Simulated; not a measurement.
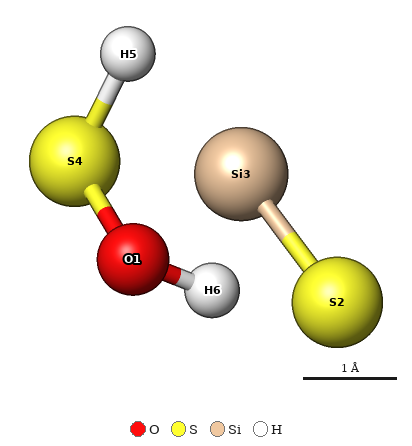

The structure (ball-and-stick view, seen at a tilt; atoms are numbered from 1 in the order of the input). Bond lengths as drawn: H–O 1.01 Å, H–S 1.36 Å, O–S 1.60 Å and S–Si 1.99 Å.

Single-point calculation, with input and output: SiH$_{2}$S$_{2}$O

System: SiH$_{2}$S$_{2}$O.
Method: RKS r2SCAN-D4/def2-TZVPP.

The geometry comes from this level: PBE0-D4/def2-TZVP.

Input file:
```yaml
crystal:
  periodic: [false, false, false]
  atoms:
    - {symbol: O, position_ang: [-0.497389, -1.074168, 0.665415]}
    - {symbol: S, position_ang: [-0.562986, 0.350951, -1.943976]}
    - {symbol: Si, position_ang: [0.424357, 1.684762, -0.854585]}
    - {symbol: S, position_ang: [0.274051, 0.181491, 1.286207]}
    - {symbol: H, position_ang: [1.569470, -0.174009, 1.093436]}
    - {symbol: H, position_ang: [-0.643941, -0.851187, -0.311919]}
basis:
  gaussian: {orbitals: def2-TZVPP}
hamiltonian: {xc: r2scan, dispersion: d4}
```

Launch command:
```bash
dft run in.yaml --threads 2 --pin off --events-out ev --progress --plain --max-ram 4352MiB
```

The program's output:
```
Functional definition: r2SCAN
  name "r2SCAN"
  cite "Furness, Kaplan, Ning, Perdew & Sun, J. Phys. Chem. Lett. 11, 8208 (2020) doi:10.1021/acs.jpclett.0c02405"
  cite "Furness, Kaplan, Ning, Perdew & Sun, J. Phys. Chem. Lett. 11, 9248 (2020) doi:10.1021/acs.jpclett.0c03077"
  parent r2scan
  parameter k0 = 0.174
  parameter k1 = 0.065
  parameter a1 = 4.9479
  exchange = r2scan_x(k0 = k0, k1 = k1, a1 = a1)
  correlation = r2scan_c
1125 factors; their error is unknown
mean field evaluation 1: about -31621.5401 eV, gradient 5.1e1 eV
mean field evaluation 2: about -31580.6790 eV, gradient 1.4e2 eV
mean field evaluation 4: about -31625.6492 eV, gradient 1.6e1 eV
mean field evaluation 8: about -31626.4332 eV, gradient 1.1e-1 eV
mean field evaluation 16: about -31626.4076 eV, gradient 1.9e-4 eV
mean field -31626.40763753 eV, -1162.2490435302 hartree, gradient 6.6e-5 eV, S^2 0.000000; 0 other end points of the search recorded, 0 dependent functions left out
reference -31626.40764675 eV, -1162.2490438692 hartree; 28, 28 occupied and 157, 157 virtual orbitals, 1125 factors
Total energy: -31626.45106917 eV, -1162.2506396134 hartree
```

Summary:

| quantity | value |
| --- | --- |
| outcome | converged |
| total energy | −31626.4511 eV |
| mean-field energy | −31626.4076 eV |
| dispersion energy | −0.0434 eV |
| SCF solution under orbital rotations | stable |
| hardware | 2 threads of Arm Neoverse V1, 23 GiB of memory available, shared host |
| wall time | 5 s (CPU time 9.5 s) |
| peak memory | 0.24 GiB |
